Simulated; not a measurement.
# Br_S (−1) in a 54-atom cell of ZnS (F-43m)

One charge state (−1) of a substitutional impurity in ZnS (F-43m), run in a cell of 54 host atoms with 1 S taken out and 1 Br put in.

Method: plane-wave PAW DFT, r2SCAN; relaxation and single points of a defect supercell at fixed charge in a uniform background.

## (1) Set-up

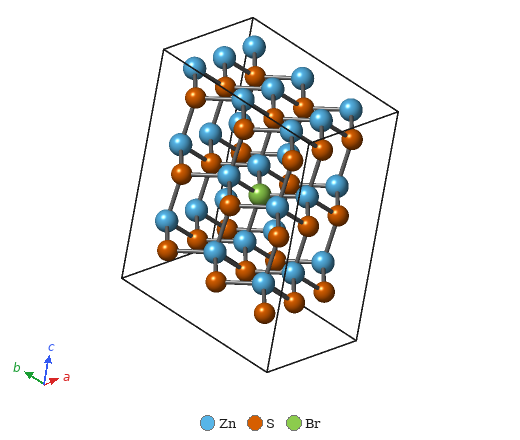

The starting structure, seen from a free direction (zinc blue, sulfur orange, bromine green).

The cell holds 54 atoms: 27 Zn, 26 S and 1 Br. Cell: a = 11.435 Å, b = 11.435 Å, c = 11.435 Å, α = 60.0°, β = 60.0°, γ = 60.0°. It derives from ZnS (space group F-43m). Nearest the centre at fractional (0.250, 0.583, 0.583): Br10 at 0.00 Å, Zn35 at 2.33 Å, Zn17 at 2.33 Å, Zn29 at 2.33 Å, Zn33 at 2.33 Å, S16 at 3.81 Å, S12 at 3.81 Å, S52 at 3.81 Å. The cell carries charge −1.

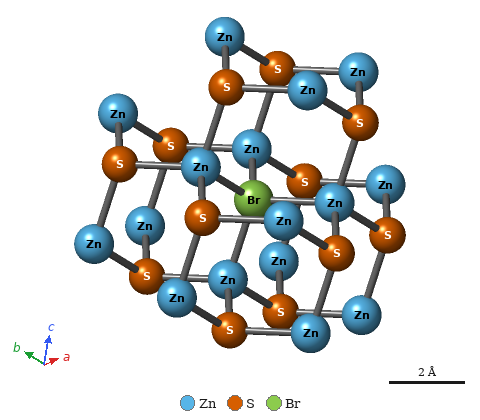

The atoms within 5 Å of the centre.

Screening for the image-charge correction: ε∞ = 6.09, ε0 = 9.21, computed on the host (DFPT, PBEsol, on the r2SCAN cell), and a cell off the functional's own equilibrium shifts the ionic part.

The cell's shortest repeat is 11.4 Å.

## (2) Relaxation, r2SCAN

Random displacements of about 0.05 Å break the site symmetry at the start, so that the relaxation can reach a distorted minimum if there is one. Forces are taken at one point at (¼, ¼, ¼). The cell holds 1 electron more than the neutral one, with a uniform background that keeps it neutral on the whole.

qm1.relax/input.yaml reads:

```yaml
crystal:
  lattice:
    - [0.0, 8.08548368, 8.08548368]
    - [8.08548368, 0.0, 8.08548368]
    - [8.08548368, 8.08548368, 0.0]
  atoms:
    - { symbol: Zn, position: [0.0, 0.0, 0.0] }
    - { symbol: S, position: [0.25, 0.25, 0.25] }
    - { symbol: Zn, position: [0.0, 0.0, 0.33333333] }
    - { symbol: S, position: [0.25, 0.25, 0.58333333] }
    - { symbol: Zn, position: [0.0, 0.0, 0.66666667] }
    - { symbol: S, position: [0.25, 0.25, 0.91666667] }
    - { symbol: Zn, position: [0.0, 0.33333333, 0.0] }
    - { symbol: S, position: [0.25, 0.58333333, 0.25] }
    - { symbol: Zn, position: [0.0, 0.33333333, 0.33333333] }
    - { symbol: Br, position: [0.25, 0.58333333, 0.58333333] }
    - { symbol: Zn, position: [0.0, 0.33333333, 0.66666667] }
    - { symbol: S, position: [0.25, 0.58333333, 0.91666667] }
    - { symbol: Zn, position: [0.0, 0.66666667, 0.0] }
    - { symbol: S, position: [0.25, 0.91666667, 0.25] }
    - { symbol: Zn, position: [0.0, 0.66666667, 0.33333333] }
    - { symbol: S, position: [0.25, 0.91666667, 0.58333333] }
    - { symbol: Zn, position: [0.0, 0.66666667, 0.66666667] }
    - { symbol: S, position: [0.25, 0.91666667, 0.91666667] }
    - { symbol: Zn, position: [0.33333333, 0.0, 0.0] }
    - { symbol: S, position: [0.58333333, 0.25, 0.25] }
    - { symbol: Zn, position: [0.33333333, 0.0, 0.33333333] }
    - { symbol: S, position: [0.58333333, 0.25, 0.58333333] }
    - { symbol: Zn, position: [0.33333333, 0.0, 0.66666667] }
    - { symbol: S, position: [0.58333333, 0.25, 0.91666667] }
    - { symbol: Zn, position: [0.33333333, 0.33333333, 0.0] }
    - { symbol: S, position: [0.58333333, 0.58333333, 0.25] }
    - { symbol: Zn, position: [0.33333333, 0.33333333, 0.33333333] }
    - { symbol: S, position: [0.58333333, 0.58333333, 0.58333333] }
    - { symbol: Zn, position: [0.33333333, 0.33333333, 0.66666667] }
    - { symbol: S, position: [0.58333333, 0.58333333, 0.91666667] }
    - { symbol: Zn, position: [0.33333333, 0.66666667, 0.0] }
    - { symbol: S, position: [0.58333333, 0.91666667, 0.25] }
    - { symbol: Zn, position: [0.33333333, 0.66666667, 0.33333333] }
    - { symbol: S, position: [0.58333333, 0.91666667, 0.58333333] }
    - { symbol: Zn, position: [0.33333333, 0.66666667, 0.66666667] }
    - { symbol: S, position: [0.58333333, 0.91666667, 0.91666667] }
    - { symbol: Zn, position: [0.66666667, 0.0, 0.0] }
    - { symbol: S, position: [0.91666667, 0.25, 0.25] }
    - { symbol: Zn, position: [0.66666667, 0.0, 0.33333333] }
    - { symbol: S, position: [0.91666667, 0.25, 0.58333333] }
    - { symbol: Zn, position: [0.66666667, 0.0, 0.66666667] }
    - { symbol: S, position: [0.91666667, 0.25, 0.91666667] }
    - { symbol: Zn, position: [0.66666667, 0.33333333, 0.0] }
    - { symbol: S, position: [0.91666667, 0.58333333, 0.25] }
    - { symbol: Zn, position: [0.66666667, 0.33333333, 0.33333333] }
    - { symbol: S, position: [0.91666667, 0.58333333, 0.58333333] }
    - { symbol: Zn, position: [0.66666667, 0.33333333, 0.66666667] }
    - { symbol: S, position: [0.91666667, 0.58333333, 0.91666667] }
    - { symbol: Zn, position: [0.66666667, 0.66666667, 0.0] }
    - { symbol: S, position: [0.91666667, 0.91666667, 0.25] }
    - { symbol: Zn, position: [0.66666667, 0.66666667, 0.33333333] }
    - { symbol: S, position: [0.91666667, 0.91666667, 0.58333333] }
    - { symbol: Zn, position: [0.66666667, 0.66666667, 0.66666667] }
    - { symbol: S, position: [0.91666667, 0.91666667, 0.91666667] }
  host:
    repeats: [3, 3, 3]
    atoms:
      - { symbol: Zn, position: [0.0, 0.0, 0.0] }
      - { symbol: S, position: [0.75, 0.75, 0.75] }
total_charge: -1
basis:
  ecutwfc: 500
  xc_grid: 2
hamiltonian:
  xc: r2scan
  pseudopotentials: { kind: paw, paw: { folder: soft_1 } }
kpoints:
  mp_grid: { grid: [1, 1, 1], shift: [0.25, 0.25, 0.25] }
scf:
  occupations: { method: fixed }
  max_iter: 60
output:
  forces: true
  charged_corrections:
    epsilon: 6.09
    static_epsilon: 9.21
    defect_position: [0.25, 0.583333, 0.583333]
relax:
  f_tol: 0.02
  max_steps: 80
  random_displacement: { amplitude: 0.05, seed: 3106 }
checkpoint:
  write: "../qm1.relax.run"
  compress: false
  write_wavefunctions: true
  write_every: 100000
```

Command:

```
$ dft run input.yaml --threads 4 --pin off --max-ram 15073MiB --backend cpu --events-out ev --progress --plain --runs-dir out
```

Numbers of over 12 decimals in the logs are rounded to 6 here.

What it wrote:

```text
[... repeated set-up lines and file paths are left out, and long positions are rounded to six places ...]
Engine: dft, aarch64-unknown-linux-gnu
Pseudopotentials: kind: paw
Pseudopotential: Zn, paw, valence charge 12, recommended cutoff 500 eV (meta_gga), soft_1/Zn.paw
Pseudopotential: S, paw, valence charge 6, recommended cutoff 500 eV (meta_gga), soft_1/S.paw
Pseudopotential: Br, paw, valence charge 7, recommended cutoff 500 eV (meta_gga), soft_1/Br.paw
Functional definition: r2SCAN
  parameter k0 = 0.174
  parameter k1 = 0.065
  parameter a1 = 4.9479
  exchange = r2scan_x(k0 = k0, k1 = k1, a1 = a1)
  correlation = r2scan_c
Crystal: 54 atoms, lattice volume = 1057.178 Å³
Basis set: ecut = 500 eV, 26813 PW (Γ), exchange–correlation on 180×180×180 points (8 copies of the dense FFT grid, shifted against one another)
Bands: 298, of which v1, the nominal top of the filled ones, is band 244 counted from 1 (243 counted from 0)
Symmetry: 1 space group operations
k-points: 1
Non-local potential: Zn, projectors of the file, l = 0: 2, l = 1: 2, l = 2: 3, l = 3: 1
Non-local potential: S, projectors of the file, l = 0: 2, l = 1: 2, l = 2: 1
Non-local potential: Br, projectors of the file, l = 0: 2, l = 1: 2, l = 2: 2
PAW form: soft (Blöchl's): semilocal exchange-correlation on the pseudo side does not see the compensation charge
PAW frozen core: Zn, regenerated for the run's functional (the file was generated under x = pbe(κ = 0.804, μ = 0.219515), c = pbe(β = 0.066725))
PAW frozen core: S, regenerated for the run's functional (the file was generated under x = pbe(κ = 0.804, μ = 0.219515), c = pbe(β = 0.066725))
PAW frozen core: Br, regenerated for the run's functional (the file was generated under x = pbe(κ = 0.804, μ = 0.219515), c = pbe(β = 0.066725))
PAW one-centre angular grid: Zn, 590 points (default); XC on 160 Gauss nodes
PAW one-centre angular grid: S, 302 points (default); XC on 160 Gauss nodes
PAW one-centre angular grid: Br, 302 points (default); XC on 160 Gauss nodes
Initial density: superposition of atomic densities (chi_scale 0.1, normalization cell, long waves kept (reshape's long-wave potential 0.12 eV rms))
Initial wavefunctions: pseudopotential atomic-orbital guess
Functional: x = r2scan, c = r2scan; τ floored in thin density (d = 2e-4 eV/Å³)
SCF iter   1: F=—  HF=-116177.849470 eV  |F-HF|=—  |Δ(HF+E_count)|=         —  Δρ=4.73e-2  dr2=2.09e1  dr2_τ=4.80e-1  ethr=3.10e-3  ⟨swp⟩=5.0  Hψ=1094  notcnv=0  defer=49
preconditioner: auto → Resta (q_TF=auto, 2.398 Å⁻¹)  ε∞=5.5  [insulator: Δε(μ)=0.734 eV  Ē_g=11.866 eV  n_scr=258 (ndim 8)  ℏωp=25.2 eV  f_vac=0.000  ε∞_Penn≈5.5]
SCF iter   2: F=—  HF=-116175.417781 eV  |F-HF|=—  |Δ(HF+E_count)|=    2.43e0  Δρ=1.87e-2  dr2=4.77e0  dr2_τ=5.22e-2  ethr=3.10e-3  ⟨swp⟩=3.0  Hψ=554  notcnv=0  defer=49
SCF iter   3: F=—  HF=-116175.264374 eV  |F-HF|=—  |Δ(HF+E_count)|=   1.53e-1  Δρ=1.31e-2  dr2=1.16e0  dr2_τ=1.94e-2  ethr=9.77e-4  ⟨swp⟩=4.0  Hψ=505  notcnv=0  defer=52
SCF iter   4: F=—  HF=-116175.006538 eV  |F-HF|=—  |Δ(HF+E_count)|=   2.58e-1  Δρ=3.56e-3  dr2=1.29e-1  dr2_τ=2.08e-3  ethr=2.39e-4  ⟨swp⟩=4.0  Hψ=557  notcnv=0  defer=51
SCF iter   5: F=—  HF=-116175.028898 eV  |F-HF|=—  |Δ(HF+E_count)|=   2.24e-2  Δρ=6.78e-4  dr2=1.44e-2  dr2_τ=2.75e-4  ethr=2.64e-5  ⟨swp⟩=4.0  Hψ=499  notcnv=0  defer=52
SCF iter   6: F=—  HF=-116175.028570 eV  |F-HF|=—  |Δ(HF+E_count)|=   3.28e-4  Δρ=3.22e-4  dr2=8.48e-4  dr2_τ=2.19e-5  ethr=2.95e-6  ⟨swp⟩=3.0  Hψ=547  notcnv=0  defer=52
SCF iter   7: F=—  HF=-116175.029652 eV  |F-HF|=—  |Δ(HF+E_count)|=   1.08e-3  Δρ=3.07e-4  dr2=5.48e-4  dr2_τ=5.76e-6  ethr=1.74e-7  ⟨swp⟩=2.0  Hψ=493  notcnv=0  defer=52
SCF iter   8: F=—  HF=-116175.029419 eV  |F-HF|=—  |Δ(HF+E_count)|=   2.34e-4  Δρ=7.73e-5  dr2=6.29e-5  dr2_τ=7.82e-7  ethr=1.12e-7  ⟨swp⟩=2.0  Hψ=466  notcnv=0  defer=52
SCF iter   9: F=-116175.029433 eV  HF=-116175.029433 eV  |F-HF|=4.60e-7  |Δ(HF+E_count)|=   1.39e-5  Δρ=1.86e-5  dr2=2.99e-6  dr2_τ=1.10e-7  ethr=2.05e-9  ⟨swp⟩=3.0  Hψ=1283  notcnv=0
SCF 1 converged in 9 iterations: F = -116175.029433 eV  dr2 = 2.99e-6
  greatest PAW one-centre occupation: 0.984 electrons in one spin orbital (limit 2), on the Zn atom at site 16 (counted from 0), in its partial waves of l = 2
relax step   1: F+E_penalty+E_count = -116175.02943311 eV  Δ(F+E_penalty+E_count) = +0.000e0 eV  max|allowed force component| = 1.538e0 eV/Å  Δτ_max = 0.0000 Å  (9 SCF iters, dr2 threshold 1.00e-5 eV, accepted)
[... the SCF cycles and remarks between the steps are left out from here to the last step ...]
relax step   2: F+E_penalty+E_count = -116176.10386207 eV  Δ(F+E_penalty+E_count) = -1.074e0 eV  max|allowed force component| = 7.370e-1 eV/Å  Δτ_max = 0.1307 Å  (6 SCF iters, dr2 threshold 1.00e-4 eV, accepted)
relax step   3: F+E_penalty+E_count = -116176.55277651 eV  Δ(F+E_penalty+E_count) = -4.489e-1 eV  max|allowed force component| = 7.923e-2 eV/Å  Δτ_max = 0.1610 Å  (6 SCF iters, dr2 threshold 3.39e-5 eV, accepted)
relax step   4: F+E_penalty+E_count = -116176.55773415 eV  Δ(F+E_penalty+E_count) = -4.958e-3 eV  max|allowed force component| = 2.953e-2 eV/Å  Δτ_max = 0.0247 Å  (7 SCF iters, accepted)
SCF iter   1: F=—  HF=-116176.555866 eV  |F-HF|=—  |Δ(HF+E_count)|=         —  Δρ=2.89e-4  dr2=8.52e-4  dr2_τ=2.62e-3  ethr=1.81e-6  ⟨swp⟩=5.0  Hψ=737  notcnv=0  defer=52
SCF iter   2: F=—  HF=-116176.558016 eV  |F-HF|=—  |Δ(HF+E_count)|=   2.15e-3  Δρ=1.44e-4  dr2=1.25e-4  dr2_τ=4.58e-6  ethr=1.75e-7  ⟨swp⟩=2.0  Hψ=572  notcnv=0  defer=52
SCF iter   3: F=—  HF=-116176.558034 eV  |F-HF|=—  |Δ(HF+E_count)|=   1.87e-5  Δρ=5.56e-5  dr2=2.17e-5  dr2_τ=5.48e-7  ethr=2.57e-8  ⟨swp⟩=2.0  Hψ=494  notcnv=0  defer=50
SCF iter   4: F=—  HF=-116176.558692 eV  |F-HF|=—  |Δ(HF+E_count)|=   6.58e-4  Δρ=3.15e-5  dr2=6.45e-6  dr2_τ=7.25e-8  ethr=4.45e-9  ⟨swp⟩=2.0  Hψ=494  notcnv=0  defer=48
SCF iter   5: F=—  HF=-116176.558690 eV  |F-HF|=—  |Δ(HF+E_count)|=   2.38e-6  Δρ=6.82e-6  dr2=8.30e-7  dr2_τ=1.17e-8  ethr=1.32e-9  ⟨swp⟩=2.0  Hψ=467  notcnv=0  defer=48
SCF iter   6: F=-116176.558690 eV  HF=-116176.558690 eV  |F-HF|=1.43e-8  |Δ(HF+E_count)|=   9.11e-8  Δρ=2.11e-6  dr2=4.23e-8  dr2_τ=9.01e-10  ethr=2.05e-11  ⟨swp⟩=4.0  Hψ=1258  notcnv=0
SCF 5 converged in 6 iterations: F = -116176.558690 eV  dr2 = 4.23e-8
relax step   5: F+E_penalty+E_count = -116176.55869011 eV  Δ(F+E_penalty+E_count) = -9.560e-4 eV  max|allowed force component| = 5.829e-3 eV/Å  Δτ_max = 0.0097 Å  (6 SCF iters, accepted)
NSCF: frozen V_eff on 1 k-points
the band table was solved once a step of the walk had ended and its energy, with any forces and stress, was formed, with the checks that follow a solve (1341 applications of the Hamiltonian). They found nothing against the state; [...]
iter 1 solved again at ethr=8.68e-12 eV; its pass at ethr=3.10e-3 eV (dr2=4.24e-8 eV) is discarded
SCF iter   1: F=—  HF=-116176.558690 eV  |F-HF|=—  |Δ(HF+E_count)|=         —  Δρ=2.11e-6  dr2=4.22e-8  dr2_τ=9.02e-10  ethr=8.68e-12  ⟨swp⟩=1.0  Hψ=828  notcnv=0
SCF iter   2: F=-116176.558690 eV  HF=-116176.558690 eV  |F-HF|=6.18e-9  |Δ(HF+E_count)|=   1.39e-8  Δρ=1.19e-6  dr2=1.82e-8  dr2_τ=2.10e-10  ethr=8.66e-12  ⟨swp⟩=3.0  Hψ=773  notcnv=0
SCF 6 converged in 2 iterations: F = -116176.558690 eV  dr2 = 1.82e-8
NSCF: frozen V_eff on 1 k-points
the band table was solved once a step of the walk had ended and its energy, with any forces and stress, was formed, with the checks that follow a solve (903 applications of the Hamiltonian). They found nothing against the state; [...]
SCF converged after 2 iterations
Free energy (F): -116176.558690 eV
Harris-Foulkes:  -116176.558690 eV  (|F-HF|=6.18e-9)
Internal energy: -116176.558690 eV  (E = F + TS)
E sigma→0 (E₀):  -116176.558690 eV
Fermi energy:    8.731815 eV
--- Per-component energies (eV) ---
  E_band       = -10.913692
  E_kinetic    = 6857.938654
  E_local      = -61406.413944  (includes V_loc(G=0)·N_el)
  E_nonlocal   = 23265.969438
  E_hartree    = 23488.199835
  E_xc         = -4270.281830
  E_vxc        = -3843.139172  (∫ρ·V_xc dr)
  E_paw        = -70121.081212  (= ΣΔE_a)
  E_vpaw       = -12048.487213  (= ΣTr[D̂ρ^β])
  E_aug_tail   = 0.001882  (compensation charges beyond the density's cutoff)
  E_vtau       = 186.816830  (kinetic-family band-sum trace: ∫τ·v_τ [+ j·A + Jᵃ·Aᵃ] dr)
  E_ewald      = -33982.948730
  E_core_change = -7.942783  (= ΣΔE_core)
  E_smearing   = -0.000000  (= −TS)
  E_closure    = 0.000000  (closes the sum)
  E_deformation_potential = -11.958133  (in the stress; not in F)
  Σ components = -116176.558690   (vs F -116176.558690, Δ=0.00e0)
--- Forces (eV/Å), atoms counted from 1 ---
  atom   1  Zn     0.00112357    -0.00042508     0.00017078
  atom   2  S      0.00039789    -0.00356369    -0.00287550
  [... 7 atoms left out ...]
  atom  10  Br     0.00584373     0.00300792     0.00446652
  [... 1 atom left out ...]
  atom  12  S     -0.00561790    -0.00465941    -0.00285640
  [... 3 atoms left out ...]
  atom  16  S     -0.00241032    -0.00385243    -0.00342931
  atom  17  Zn     0.00206941    -0.00007197    -0.00075859
  [... 10 atoms left out ...]
  atom  28  S     -0.00326267    -0.00318993    -0.00405701
  atom  29  Zn    -0.00076883     0.00328354    -0.00336732
  [... 3 atoms left out ...]
  atom  33  Zn    -0.00027764    -0.00002167     0.00163939
  [... 1 atom left out ...]
  atom  35  Zn    -0.00254894     0.00004745    -0.00476120
  [... 12 atoms left out ...]
  atom  48  S     -0.00126470     0.00144651     0.00306732
  [... 3 atoms left out ...]
  atom  52  S     -0.00175993     0.00090097     0.00127839
  [... 2 atoms left out ...]
  max |Σ_I F_I| component: 1.77e-4 eV/Å
--- Charged-cell corrections in eV (Makov–Payne, q = -1.000 e, ε = 9.210) ---
  F (periodic)     = -116176.558690  (uncorrected; the corrections below are reported, never added to it)
  E_corr1          = +0.221642  (monopole, q²α_M/2εL)
  F Makov-Payne    = -116176.337048  (F + E_corr1; no measured alignment; for a localised charge, not one spread in a band: unchecked)
  no potential alignment in this run, which stands beside a crystal: run the host's input off dft write-host-input, and read the two finished runs by dft place-levels (neither reads a slab, a wire or a sheet, whose cell leaves a vacuum)
--- Band table (eV) ---
  k-point 0: bands = ["-10.1669", "-7.9967", "-7.6309", "-7.4595", [... 290 left out ...] "12.9258", "12.9260", "12.9418", "13.0316"]
--- Relaxed structure (5 steps of the walk, 5 accepted, 0 SCFs on fresh bases) ---
  F+E_penalty+E_count = -116176.55869011 eV   max|allowed force component| = 5.829e-3 eV/Å
  atoms:
    - { symbol: Zn, position: [-0.000282, -0.000394, 1.3922362534841807e-5] }
    - { symbol: S, position: [0.249465, 0.250054, 0.250389] }
    [... 7 atoms left out ...]
    - { symbol: Br, position: [0.250320, 0.583734, 0.584105] }
    [... 1 atom left out ...]
    - { symbol: S, position: [0.248542, 0.582046, 0.920350] }
    [... 3 atoms left out ...]
    - { symbol: S, position: [0.248568, 0.919991, 0.582375] }
    - { symbol: Zn, position: [-0.029957, 0.676188, 0.676559] }
    [... 10 atoms left out ...]
    - { symbol: S, position: [0.586505, 0.582025, 0.582406] }
    - { symbol: Zn, position: [0.342697, 0.303607, 0.676542] }
    [... 3 atoms left out ...]
    - { symbol: Zn, position: [0.342776, 0.676211, 0.303842] }
    [... 1 atom left out ...]
    - { symbol: Zn, position: [0.343194, 0.676712, 0.677004] }
    [... 12 atoms left out ...]
    - { symbol: S, position: [0.915871, 0.582061, 0.919943] }
    [... 3 atoms left out ...]
    - { symbol: S, position: [0.915867, 0.919564, 0.582499] }
    [... 2 atoms left out ...]
```

Wall time 2.7 min (4 threads of Arm Neoverse V1, shared host); peak memory 2.9 GiB; 11 min of CPU time.

The steps of the relaxation:

| step | energy less that of the first step (eV) | largest force component (eV/Å) |
| --- | --- | --- |
| 1 | 0.0000 | 1.5382 |
| 2 | -1.0744 | 0.7370 |
| 3 | -1.5233 | 0.0792 |
| 4 | -1.5283 | 0.0295 |
| 5 | -1.5293 | 0.0058 |

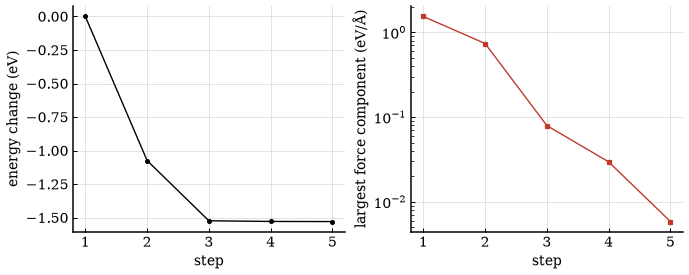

Energy and largest force along the relaxation.

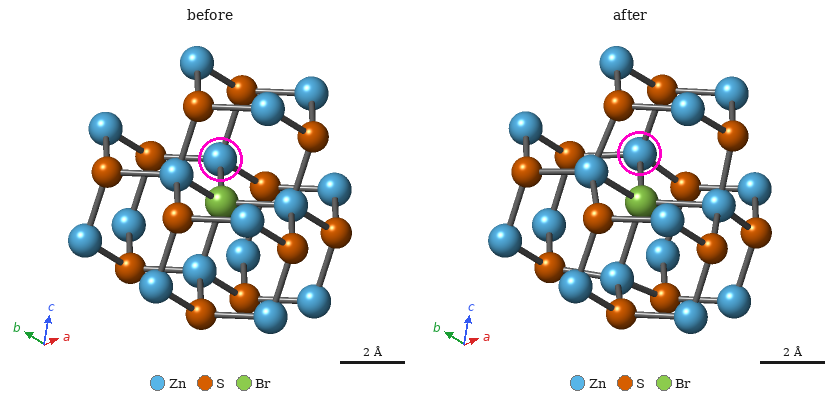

Before and after: the atoms that start within 5 Å of the centre. Zn35, which moves most, is ringed if it is among them.

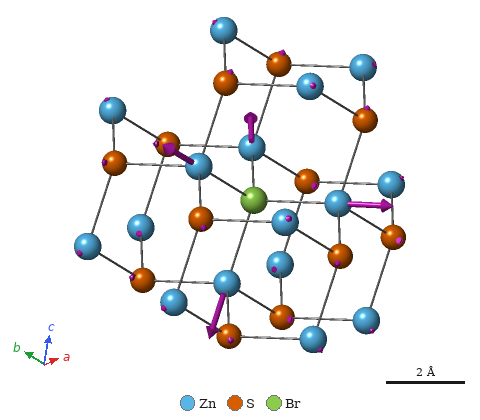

Displacements in the relaxation from the typed sites near the centre, exaggerated, the mean shift taken out; the longest in the cell stands for 0.28 Å.

The atoms that moved most (Å, from the sites as typed, ahead of the random displacement, the mean shift of all atoms taken out):

| atom | dx | dy | dz | length |
| --- | --- | --- | --- | --- |
| Zn35 | 0.164 | 0.164 | 0.165 | 0.285 |
| Zn33 | -0.162 | -0.161 | 0.157 | 0.277 |
| Zn17 | 0.157 | -0.162 | -0.161 | 0.277 |
| Zn29 | -0.161 | 0.156 | -0.161 | 0.276 |
| S16 | 0.019 | -0.019 | 0.019 | 0.033 |
| S12 | 0.019 | 0.019 | -0.018 | 0.032 |
| S28 | -0.018 | 0.019 | 0.019 | 0.032 |
| S26 | -0.013 | 0.021 | 0.016 | 0.029 |

The largest force component ends at 0.0058 eV/Å, within the tolerance of 0.02 eV/Å. The energy fell by 1.53 eV, counted from the randomly displaced start.

Neighbours of Br10 at the end:

| atom | distance (Å) |
| --- | --- |
| Zn35 | 2.603 |
| Zn29 | 2.615 |
| Zn33 | 2.617 |
| Zn17 | 2.617 |
| S28 | 3.825 |
| S12 | 3.825 |
| S16 | 3.825 |
| S22 | 3.832 |
| S26 | 3.832 |
| S14 | 3.832 |
| S6 | 3.832 |
| S52 | 3.832 |
| S48 | 3.832 |
| S8 | 3.841 |
| S4 | 3.842 |
| S46 | 3.842 |

(Part 1 of 2 ends here.)

[Logs are printed without paths, hosts, clocks, repeated set-up lines and the standing remarks that a program may print on its own settings, such as how far it seeks lower states.]

[Hosts, paths, dates, database ids (printed as entryN), source tags and the programs' standing remarks are cut or masked in the printed files.]

[A defect's name tells the site on which it was built; relaxed atoms can leave that site.]

[For some hosts the program warned that the k-mesh of the response run may be too coarse for force constants and the static dielectric constant; such warnings are not shown here.]
